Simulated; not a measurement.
System: Cu3Au (Pm-3m), space group Pm-3m.

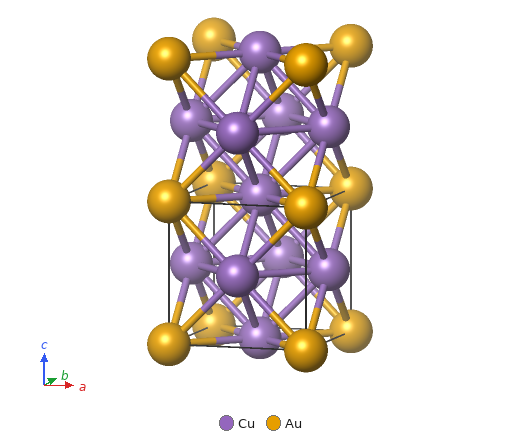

The structure (copper purple, gold orange). 1×1×2 cells are drawn. Some periodic images of atoms are drawn too.

```yaml
crystal:
  lattice:
    - [3.78274, 0.00000, 0.00000]
    - [0.00000, 3.78274, 0.00000]
    - [0.00000, 0.00000, 3.78274]
  atoms:
    - { symbol: Cu, position: [0.00000, 0.50000, 0.50000] }
    - { symbol: Cu, position: [0.50000, 0.00000, 0.50000] }
    - { symbol: Cu, position: [0.50000, 0.50000, 0.00000] }
    - { symbol: Au, position: [0.00000, 0.00000, 0.00000] }
```

Level of theory: DFT PBE, scalar-relativistic, plane waves, PAW; PAW set soft_1. Run with cutoff 420 eV, 9×9×9 k-mesh, Methfessel-Paxton occupations, smearing width 0.2 eV, 12×12×12 scattering mesh, 3×3×3 q-mesh, PAW set soft 1. The resistivity is not converged: the component that moves most changes by 91 % between the two finest meshes at 300 K. No spin–orbit coupling, which matters for Au.

Give the Eliashberg function α²F against phonon energy at this level of theory.

λ = 2∫α²F(ω)/ω dω weights soft modes most: the lower half of the spectrum holds 36 % of the area but 52 % of λ. The coupling constant from the curve is λ = 0.14; modes below 13.0 meV give half. The most distinct maxima of the Eliashberg function α²F (α²F) lie at 8.7, 12.3, 18.4, 20.1 and 24.1 meV, the highest at 20.1 meV.

The Eliashberg function α²F has structure finer than the step of the table below, so its rows give means over 2 meV, whole bins alone (the curve runs from 0.105 to 26.9 meV). Peaks (meV: height): α²F 8.7: 0.0627, 12.3: 0.144, 17.8: 0.0621, 18.4: 0.0798, 20.1: 0.158, 24.1: 0.109; α²F tr 8.5: 0.0806, 12.3: 0.143, 17.8: 0.065, 18.6: 0.0835, 20.1: 0.184, 24.1: 0.0973.

The Eliashberg function α²F by phonon energy; means over each step:

```csv
phonon energy (meV),α²F,α²F tr
2,6.3e-4,2.8e-4
4,0.00284,0.00187
6,0.00700,0.00651
8,0.0326,0.0409
10,0.0405,0.0513
12,0.0955,0.100
14,0.0484,0.0526
16,0.0179,0.0166
18,0.0547,0.0589
20,0.0903,0.0944
22,0.0292,0.0234
24,0.0806,0.0719
```

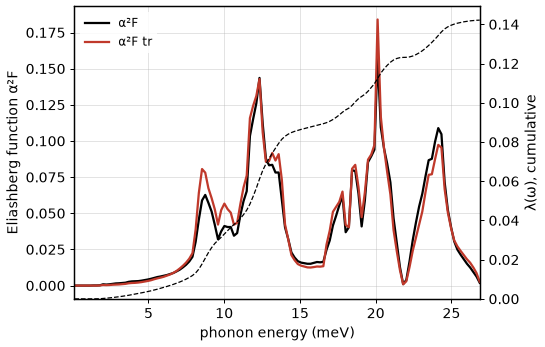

Eliashberg function α²F against phonon energy. The dashed line is the running λ.

The run (DFPT phonons and electron-phonon coupling, PBE, Cu3Au, 4 atoms, k-mesh 9×9×9, cutoff 420 eV, q-mesh 3×3×3, dense mesh 12×12×12) took 13 min on 4 threads of Intel Xeon Platinum 8488C (Sapphire Rapids), shared host.

[Logs are printed without paths, hosts, clocks, repeated set-up lines and the standing remarks that a program may print on its own settings, such as how far it seeks lower states.]

[Hosts, paths, dates, database ids (printed as entryN), source tags and the programs' standing remarks are cut or masked in the printed files.]
